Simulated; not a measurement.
# Na_i (6-fold void) (0) in a 64-atom cell of NaAsF6 (R-3), part 2 of 2

Wanted: the geometry of Na_i (6-fold void) at charge 0 in NaAsF6 (R-3), and the states that it brings. We take a cell of 64 host atoms with 1 Na put in.

Plane-wave PAW DFT, PBEsol and r2SCAN; relaxation and single points of a defect supercell.

So far: The structure; Relaxing the atoms, PBEsol.

### Step 2. Relaxing the atoms, PBEsol (continued)

Level of this step: plane-wave PAW DFT, PBEsol; relaxation of all atoms of a defect supercell.

Relaxation path:

| step | energy less that of the first step (eV) | largest force component (eV/Å) |
| --- | --- | --- |
| 1 | 0.0000 | 4.7887 |
| 2 | -1.2990 | 2.8064 |
| 3 | -2.1370 | 0.5578 |
| 4 | -2.2480 | 0.2476 |
| 5 | -2.3344 | 0.1923 |
| 6 | -2.4112 | 0.2199 |
| 7 | -2.4230 | 0.2895 |
| 8 | -2.4376 | 0.3597 |
| 9 | -2.4699 | 0.0895 |
| 10 | -2.4742 | 0.0419 |
| 11 | -2.4762 | 0.0214 |
| 12 | -2.4778 | 0.0157 |

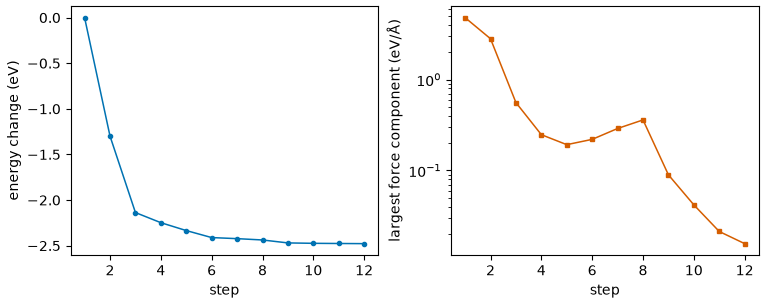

Energy and largest force along the relaxation.

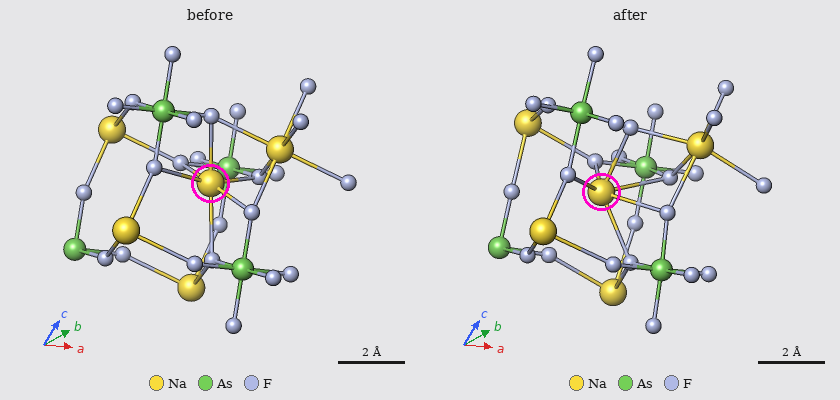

Before and after: the atoms that start within 5 Å of the centre. Na65, which moves most, is ringed if it is among them.

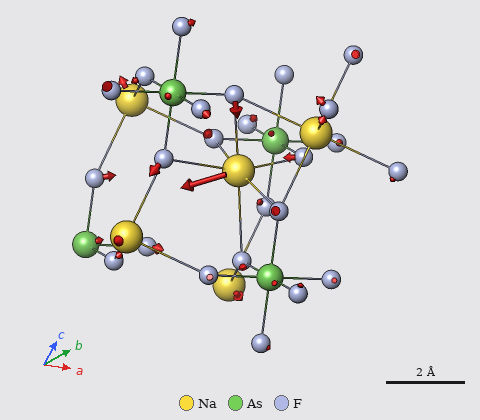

Displacements in the relaxation from the typed sites near the centre, exaggerated, the mean shift taken out; the longest in the cell stands for 0.90 Å.

The atoms that moved most (Å, from the sites as typed, ahead of the random displacement, the mean shift of all atoms taken out):

| atom | dx | dy | dz | length |
| --- | --- | --- | --- | --- |
| Na65 | -0.040 | -0.135 | -0.893 | 0.904 |
| F7 | 0.092 | 0.297 | -0.144 | 0.342 |
| F19 | 0.236 | -0.019 | -0.198 | 0.308 |
| Na33 | -0.130 | -0.221 | 0.006 | 0.257 |
| F38 | -0.023 | 0.105 | 0.227 | 0.252 |
| F45 | -0.021 | 0.114 | 0.221 | 0.250 |
| Na9 | -0.035 | 0.246 | -0.019 | 0.250 |
| F15 | 0.131 | 0.055 | 0.201 | 0.246 |

The largest force component ends at 0.0157 eV/Å, within the tolerance of 0.02 eV/Å. The energy fell by 2.48 eV, counted from the randomly displaced start.

Neighbours of Na65 at the end:

| atom | distance (Å) |
| --- | --- |
| F19 | 2.170 |
| F36 | 2.294 |
| F7 | 2.296 |
| F13 | 2.340 |
| F8 | 2.547 |
| F6 | 2.601 |
| F38 | 2.848 |
| F15 | 3.023 |
| F24 | 3.059 |

### Step 3. Levels and charges at this geometry

The relaxed structure is kept and the sampling changed to a 2×2×2 shifted mesh. This run also reports how far each state near the gap is spread, and the spin density at the nuclei.

The sampling is now a 2×2×2 shifted mesh.

Input file q0_M1.point/input.yaml:

```yaml
crystal:
  checkpoint: "../q0_M1.relax.run"
  host: checkpoint
basis:
  ecutwfc: 420
  xc_grid: 2
hamiltonian:
  xc: pbesol
kpoints:
  mp_grid: { grid: [2, 2, 2], shift: [0.5, 0.5, 0.5] }
magnetization:
  spin_polarized: true
  initial_magnetization: 1
  spin_locking: { lock_magnetization: hard }
scf:
  occupations: { method: fermi_dirac, width: 0.01 }
  max_iter: 80
output:
  forces: true
  eigenvalues: true
  charged_corrections:
    epsilon: 1.84
    static_epsilon: [3.75, 3.75, 3.97]
    defect_position: [0.165603, 0.165603, 0.165603]
  eigenstates: { localisation: true }
  populations: true
  efg: {}
  band_densities: [{ bands: [v1, v1] }, { bands: [c1, c1] }]
  write_density: true
  write_potential: true
  volumetric_format: npy
  elf: true
checkpoint:
  read: "../q0_M1.relax.run"
  write: "../q0_M1.point.run"
  compress: false
  write_wavefunctions: false
  write_every: 100000
```

On the command line:

```sh
dft run input.yaml --threads 4 --pin off --max-ram 7536MiB --backend cpu --events-out ev --progress --plain --runs-dir out
```

Numbers of over 12 decimals in the logs are rounded to 6 here.

Output:

```text
[...]
crystal.checkpoint: the structure is that of <dir>, a `relax` run, at its step 12: its result, under pbesol at a charge of 0 e; 65 atoms read, 0 with a starting moment; crystal.structure_sha256 for this input is
[...]
Crystal: 65 atoms, lattice volume = 948.449 Å³
Basis set: ecut = 420 eV, 18487 PW (Γ), exchange–correlation on 160×160×160 points (8 copies of the dense FFT grid, shifted against one another)
Bands: 334, of which v1, the nominal top of the filled ones, is band 269 counted from 1 (268 counted from 0)
Symmetry: 1 space group operations
[...]
k-points: 4 of 8 (time reversal used)
[...]
Stability of the state it starts from, as read at its close in the collinear treatment: not read negative (Ritz values of 1 − χ₀K, real part plus size of imaginary part, from 1.0 to 1.1, by its mixing steps under no symmetry); [...]
Starting moments: Σ|m| = 1 μB on 65 of 65 sites; this step starts from the density that it was given
[...]
iter 1 solved again at ethr=4.88e-7 eV; its pass at ethr=3.10e-3 eV (dr2=2.62e-3 eV) is discarded
[...]
SCF iter   7: F=-90229.311315 eV  HF=-90229.311315 eV  |F-HF|=3.87e-8  |Δ(HF+E_count)|=   1.32e-7  Δρ=1.74e-6 (↑1.69e-6 ↓1.74e-6)  dr2=7.89e-8  dr2_m=8.01e-10  M=1.000 μB ∫|m|=1.091 μB  ethr=1.86e-11  ⟨swp⟩=9.9  Hψ=15540  notcnv=0
SCF 1 converged in 7 iterations: F = -90229.311315 eV  dr2 = 7.89e-8
[...]
SCF converged after 7 iterations
[...]
Magnetization: 1.0000 μB (269.0000 up, 268.0000 down)
Absolute magnetization: 1.0510 μB (∫|ρ↑−ρ↓|, with the PAW one-centre terms)
[...]
Per-site moments (μB) at R_I (Å): [(0.0011543, 0.911368), (0.000756905, 0.718227), (0.000310018, 0.723212), [... 62 left out ...]
Free energy (F): -90229.311315 eV
[...]
Internal energy: -90229.311315 eV  (E = F + TS)
E sigma→0 (E₀):  -90229.311315 eV
Fermi energy:    4.073581 (↑ 4.287458, ↓ 2.223829) eV
[...]
--- Forces (eV/Å), atoms counted from 1 ---
  atom   1  Na    -0.00031846    -0.01239270    -0.00769540
  atom   2  As     0.00261076     0.00187666     0.00048285
  [... 3 atoms left out ...]
  atom   6  F      0.01043566     0.01896519    -0.01253370
  atom   7  F     -0.02123580     0.06588696     0.03776886
  atom   8  F     -0.01848504     0.00661822    -0.01013206
  [... 1 atom left out ...]
  atom  10  As     0.00327937     0.00815828     0.00709166
  [... 2 atoms left out ...]
  atom  13  F      0.01342566     0.00717410     0.00274537
  [... 5 atoms left out ...]
  atom  19  F      0.03571874     0.04098111    -0.05085802
  [... 14 atoms left out ...]
  atom  34  As    -0.00176318    -0.01256354     0.00175312
  [... 1 atom left out ...]
  atom  36  F     -0.00891848     0.01467014     0.00551478
  [... 28 atoms left out ...]
  atom  65  Na    -0.00477882    -0.00464908     0.00301676
  max |Σ_I F_I| component: 7.18e-5 eV/Å
--- PAW observables at the nuclei: V_zz in 10²¹ V/m², potentials from the cell's mean, atoms counted from 1 ---
  atom   1  Na V_zz =    -0.759457   η = 0.2228   by run symmetry: allowed
            electrostatic potential = -975.142668 V   contact ρ = 5875.450022 e/Å³   contact ρ_s (e/Å³): all electrons +0.060713, valence +0.059565
  [... 8 lines on atoms farther from the defect left out ...]
  atom   6  F  V_zz =   +19.385268   η = 0.0671   by run symmetry: allowed
[...]
atom   7  F  V_zz =   +12.433394   η = 0.1560   by run symmetry: allowed
[...]
atom   8  F  V_zz =   +19.294099   η = 0.0800   by run symmetry: allowed
[...]
atom  10  As V_zz =    -1.513730   η = 0.9594   by run symmetry: allowed
[...]
atom  13  F  V_zz =   +18.342097   η = 0.1317   by run symmetry: allowed
[...]
atom  19  F  V_zz =   +12.536810   η = 0.1921   by run symmetry: allowed
[...]
atom  34  As V_zz =    +2.119618   η = 0.3313   by run symmetry: allowed
[...]
atom  36  F  V_zz =   +18.687918   η = 0.1192   by run symmetry: allowed
[...]
atom  65  Na V_zz =    -0.893804   η = 0.8757   by run symmetry: allowed
[...]
--- Band table (eV; the first three rows and the last of 8) ---
[...]
[... further k-points left out ...]
--- Löwdin populations: 65 sites ---
  site symbol       q [e]    m [muB]
     0     Na      8.1995     0.0053
     1     As     12.7487     0.0015
  [... 3 atoms left out ...]
     5      F      7.4575     0.0005
     6      F      7.5554     0.0979
     7      F      7.4608     0.0009
  [... 1 atom left out ...]
     9     As     13.1993     0.3670
  [... 2 atoms left out ...]
    12      F      7.4817     0.0005
  [... 5 atoms left out ...]
    18      F      7.5594     0.0862
  [... 14 atoms left out ...]
    33     As     12.7522     0.0015
  [... 1 atom left out ...]
    35      F      7.4749     0.0005
  [... 28 atoms left out ...]
    64     Na      8.2124     0.0075
  spilling = 0.004596 (of n_electrons = 537.000000)
--- Band densities, each state counted as filled ---
  window                                       electrons  max residual (eV)  cut levels
  bands: [v1, v1]                    1.000000 + 1.000000             4.1e-4           0
  bands: [c1, c1]                    1.000000 + 1.000000             2.4e-4           0
```

The job ended after 3.2 min (4 threads of AMD EPYC 7R13 (Zen 3), shared host; peak memory 6 GiB).

Reading the cycles: dr2 is the Hartree energy of the density residual (eV), the measure of convergence; HF is the Harris–Foulkes estimate of the energy, which meets the free energy F at convergence.

Under PBEsol at a 2×2×2 shifted mesh the largest force component on this structure is 0.07 eV/Å.

From eigenstates.tsv, first k-point; energies on the run's zero. The participation number counts the atoms that a state is spread over, of 65; bands count from 0.

| spin | band | energy (eV) | occupation | participation | largest share on | share |
| --- | --- | --- | --- | --- | --- | --- |
| down | 262 | -0.398 | 1.00 | 6.1 | F60 | 0.22 |
| down | 263 | -0.345 | 1.00 | 4.3 | F32 | 0.32 |
| down | 264 | -0.262 | 1.00 | 3.1 | F32 | 0.46 |
| down | 265 | -0.030 | 1.00 | 4.5 | F60 | 0.26 |
| down | 266 | 0.109 | 1.00 | 5.1 | F37 | 0.30 |
| down | 267 | 0.169 | 1.00 | 5.0 | F37 | 0.32 |
| down | 268 | 4.264 | 0.00 | 10.9 | As10 | 0.22 |
| down | 269 | 4.761 | 0.00 | 39.5 | As10 | 0.07 |
| down | 270 | 5.105 | 0.00 | 30.4 | As34 | 0.10 |
| down | 271 | 5.131 | 0.00 | 12.1 | As18 | 0.18 |
| down | 272 | 5.282 | 0.00 | 15.0 | As2 | 0.18 |
| up | 263 | -0.471 | 1.00 | 4.0 | F37 | 0.34 |
| up | 264 | -0.372 | 1.00 | 3.5 | F32 | 0.43 |
| up | 265 | -0.130 | 1.00 | 4.5 | F60 | 0.26 |
| up | 266 | 0.002 | 1.00 | 5.2 | F37 | 0.29 |
| up | 267 | 0.062 | 1.00 | 5.0 | F37 | 0.32 |
| up | 268 | 3.840 | 1.00 | 7.2 | As10 | 0.27 |
| up | 269 | 4.692 | 0.00 | 42.6 | As34 | 0.06 |
| up | 270 | 5.103 | 0.00 | 30.8 | As34 | 0.10 |
| up | 271 | 5.128 | 0.00 | 12.1 | As18 | 0.18 |
| up | 272 | 5.279 | 0.00 | 15.1 | As2 | 0.18 |
| up | 273 | 5.368 | 0.00 | 11.4 | As50 | 0.22 |

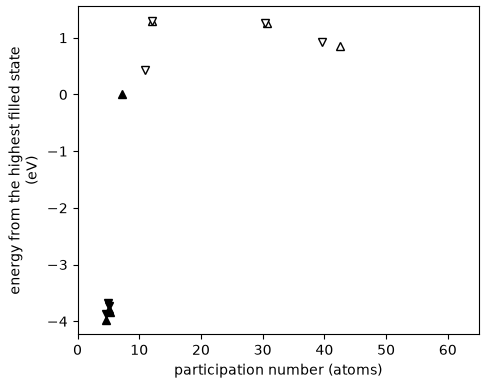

States next to the filling edge at the first k-point: energy against spread. Filled marks are occupied, open marks empty; triangles up and down are the spins.

Under PBEsol at the first k-point of a 2×2×2 shifted mesh, the highest filled state is spin up, spread over 7 of 65 atoms, and the lowest empty one, 0.42 eV above it, is spin down, spread over 11 of 65 atoms.

Valence electrons by atom (Löwdin), nearest atoms first, with the excess over far atoms of the same element, which can also hold differences between inequivalent host sites (the log counts sites from 0):

| atom | distance from the centre (Å) | electrons | excess |
| --- | --- | --- | --- |
| Na65 | 0.90 | 8.212 | 0.010 |
| F7 | 1.81 | 7.555 | 0.101 |
| F8 | 1.98 | 7.461 | 0.006 |
| F6 | 2.00 | 7.457 | 0.003 |
| F13 | 2.44 | 7.482 | 0.027 |
| F19 | 2.54 | 7.559 | 0.105 |
| Na1 | 2.55 | 8.200 | -0.003 |
| F36 | 2.56 | 7.475 | 0.020 |

The largest moments in the atoms' spheres: As10 0.18, F37 0.11, F7 0.10, F32 0.10, F46 0.09, F19 0.09 μB.

Isotropic hyperfine couplings from the contact spin densities (Fermi contact term with core polarisation, no dipolar part), the largest:

| atom | isotope | distance from the centre (Å) | contact spin density (e/Å³) | A (MHz) |
| --- | --- | --- | --- | --- |
| As10 | 75As | 3.16 | 69.0 | 7856.4 |
| F7 | 19F | 1.81 | 0.938 | 584.8 |
| F37 | 19F | 3.46 | 0.922 | 574.6 |
| F19 | 19F | 2.54 | 0.894 | 557.7 |
| F32 | 19F | 3.77 | 0.857 | 534.1 |
| F46 | 19F | 4.49 | 0.845 | 526.8 |
| F60 | 19F | 4.76 | 0.773 | 482.2 |
| As18 | 75As | 3.17 | 0.390 | 44.4 |
| As34 | 75As | 3.12 | 0.363 | 41.3 |
| As2 | 75As | 4.55 | 0.344 | 39.2 |

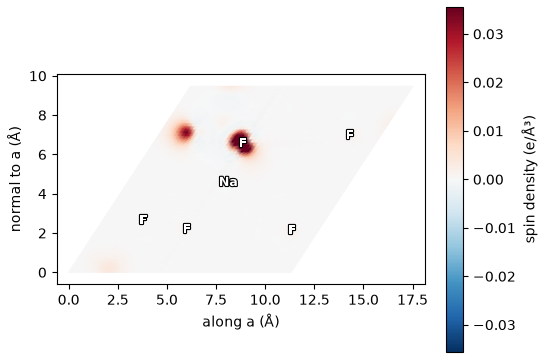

Spin density in the ac plane at fractional y = 0.166, through the centre, with atoms of F and Na within 0.45 Å of it.

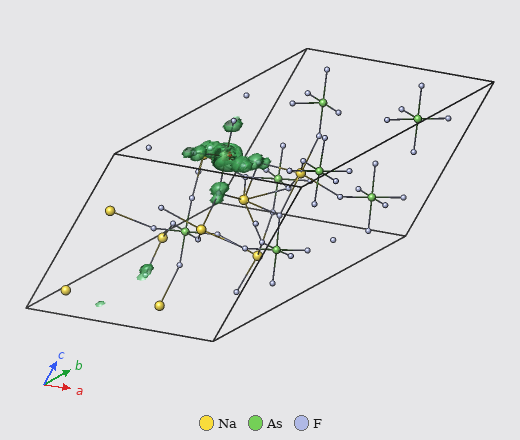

Surfaces of spin density = ±0.084 e/Å³, which hold about 50 % of the integral of its size. The two colours are the two signs. Bonds to atoms that aren't drawn are left out.

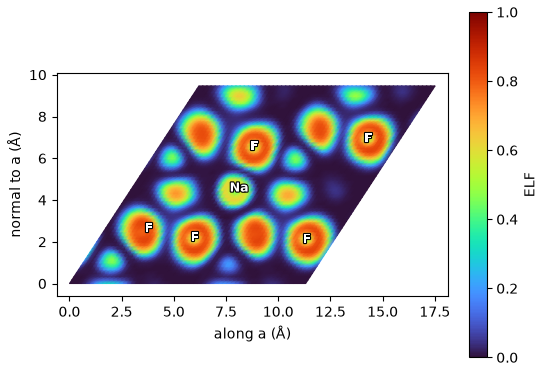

ELF in the ac plane at fractional y = 0.166, through the centre, with atoms of F and Na within 0.45 Å of it. It is the smooth field of the valence electrons, not physical close to the nuclei.

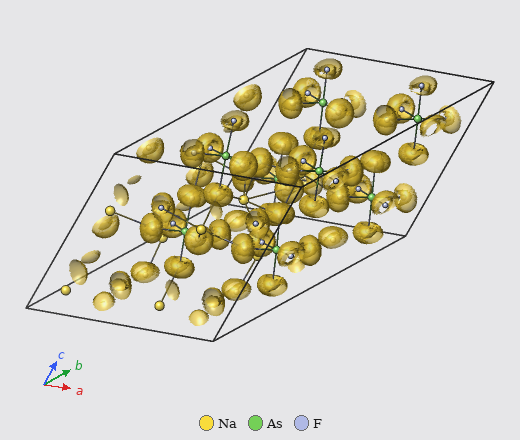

Surface of ELF = 0.77. Bonds to atoms that aren't drawn are left out.

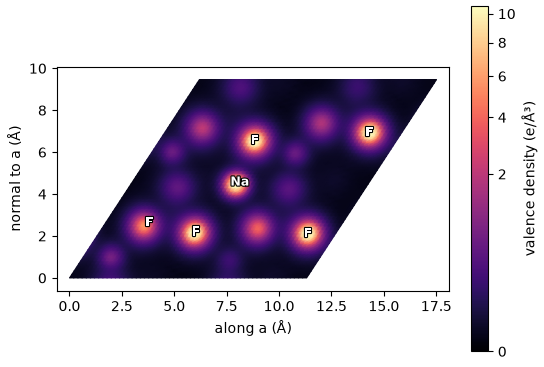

Valence density in the ac plane at fractional y = 0.166, through the centre, with atoms of F and Na within 0.45 Å of it. It is the smooth field of the valence electrons, not physical close to the nuclei. The colour scale is stretched toward low values.

### Step 4. Single point, r2SCAN

r2SCAN on the same structure is run to see how far the result rests on the functional, though not on the errors that semilocal functionals share; the sampling changes too, to one point at (¼, ¼, ¼), so differences hold both changes.

The sampling is now one point at (¼, ¼, ¼).

Input file q0_M1.r2scan/input.yaml:

```yaml
crystal:
  checkpoint: "../q0_M1.relax.run"
  host: checkpoint
basis:
  ecutwfc: 500
  xc_grid: 2
hamiltonian:
  xc: r2scan
kpoints:
  mp_grid: { grid: [1, 1, 1], shift: [0.25, 0.25, 0.25] }
magnetization:
  spin_polarized: true
  initial_magnetization: 1
  spin_locking: { lock_magnetization: hard }
scf:
  occupations: { method: fermi_dirac, width: 0.01 }
  max_iter: 80
output:
  forces: true
  eigenvalues: true
  charged_corrections:
    epsilon: 1.84
    static_epsilon: [3.75, 3.75, 3.97]
    defect_position: [0.165603, 0.165603, 0.165603]
checkpoint:
  write: "../q0_M1.r2scan.run"
  compress: false
  write_wavefunctions: false
  write_every: 100000
```

Output:

```text
[...]
Warning: This run holds its total moment fixed (magnetization.spin_locking.lock_magnetization: hard) and mixes its density by anderson or broyden (scf.mixing.algorithm, typed or taken by auto). [...]
[...]
Crystal: 65 atoms, lattice volume = 948.449 Å³
Basis set: ecut = 500 eV, 24137 PW (Γ), exchange–correlation on 180×180×180 points (8 copies of the dense FFT grid, shifted against one another)
Bands: 334, of which v1, the nominal top of the filled ones, is band 269 counted from 1 (268 counted from 0)
Symmetry: 1 space group operations
[...]
k-points: 1
[...]
Starting moments: Σ|m| = 1 μB on 1 of 65 sites
[...]
Internal energy: -91209.616411 eV  (E = F + TS)
E sigma→0 (E₀):  -91209.616411 eV
Fermi energy:    4.110270 (↑ 4.303917, ↓ 2.088388) eV
[...]
--- Forces (eV/Å), atoms counted from 1 ---
  atom   1  Na     0.00335000     0.00279160    -0.03436698
  atom   2  As     0.00242983     0.00082586    -0.00841826
  [... 3 atoms left out ...]
  atom   6  F      0.14782625     0.21561992    -0.16819097
  atom   7  F     -0.01920587     0.08322407     0.04322217
  atom   8  F     -0.25963292     0.03129004    -0.15402603
  [... 1 atom left out ...]
  atom  10  As     0.04429663    -0.17991173     0.02890868
  [... 2 atoms left out ...]
  atom  13  F      0.21991351    -0.02237534     0.15882997
  [... 5 atoms left out ...]
  atom  19  F      0.03627725     0.02551003    -0.03827726
  [... 14 atoms left out ...]
  atom  34  As     0.01735675     0.00458856     0.00709122
  [... 1 atom left out ...]
  atom  36  F     -0.07136966     0.20746460     0.17977895
  [... 28 atoms left out ...]
  atom  65  Na    -0.01219351     0.00208654     0.01726337
  max |Σ_I F_I| component: 9.63e-4 eV/Å
--- Band table (eV) ---
[...]
[key lines of the parts left out:]
SCF converged after 15 iterations
Magnetization: 1.0000 μB (269.0000 up, 268.0000 down)
Free energy (F): -91209.616411 eV
```

The job ended after 95 s (4 threads; peak memory 4.6 GiB).

Under r2SCAN at one point at (¼, ¼, ¼) the largest force component on this structure is 0.28 eV/Å, so it isn't at rest in these settings. Filled and empty levels lie 0.88 eV apart, against 0.43 eV under PBEsol at the same k-points.

The largest moments in the atoms' spheres: As10 0.19, F37 0.11, F7 0.10, F32 0.10, F19 0.09, F46 0.09 μB.

### Step 5. What came out

```yaml
charge: 0
total_moment: 1.00 μB, locked in the input
energy_gained_in_the_first_finished_relaxation_of_this_state_as_set_up: 2.48 eV, from the start as set up
largest_displacement_from_the_places_given_at_the_start_pbesol: 0.90 Å
neighbours_of_na65_pbesol: F 2.17, F 2.29, F 2.30, F 2.34, F 2.55, F 2.60 Å
highest_filled_state_at_the_first_k_point: spin up, spread over 7 of 65 atoms
lowest_empty_state_at_the_first_k_point: 0.42 eV above it, spin down, spread over 11 of 65 atoms
largest_moment_in_an_atom_s_sphere: 0.18 μB on As10
largest_contact_hyperfine_coupling: 7856 MHz (75As, As10)
largest_moment_in_an_atom_s_sphere: 0.19 μB on As10
```

In words: At charge 0 the cell relaxes by 2.48 eV from its start (a figure that depends in part on that start) in its first finished relaxation; after the last one (PBEsol) atoms stand up to 0.90 Å from the places given at the start; at the first k-point the highest filled state is spread over 7 of 65 atoms and the lowest empty one lies 0.42 eV above it. The energy fell by 2.478 eV from the randomly displaced start; against the sites as typed, Na65 ends farthest off, by 0.90 Å, once the mean shift is taken out. Na65 ends 0.90 Å from where it was put, so the defect's name tells the start alone. Atoms in the farther half of the cell moved by 0.11 Å (median): the host may distort by itself, the coarse k-points may move its atoms, or the cell is too small for the defect's strain, so these moves and energies may not be those of an isolated defect. What this leaves open: PBEsol makes the gap too small and tends to spread out bound carriers.

[Logs are printed without paths, hosts, clocks, repeated set-up lines and the standing remarks that a program may print on its own settings, such as how far it seeks lower states.]

[Hosts, paths, dates, database ids (printed as entryN), source tags and the programs' standing remarks are cut or masked in the printed files.]

[A defect's name tells the site on which it was built; relaxed atoms can leave that site.]

[For some hosts the program warned that the k-mesh of the response run may be too coarse for force constants and the static dielectric constant; such warnings are not shown here.]
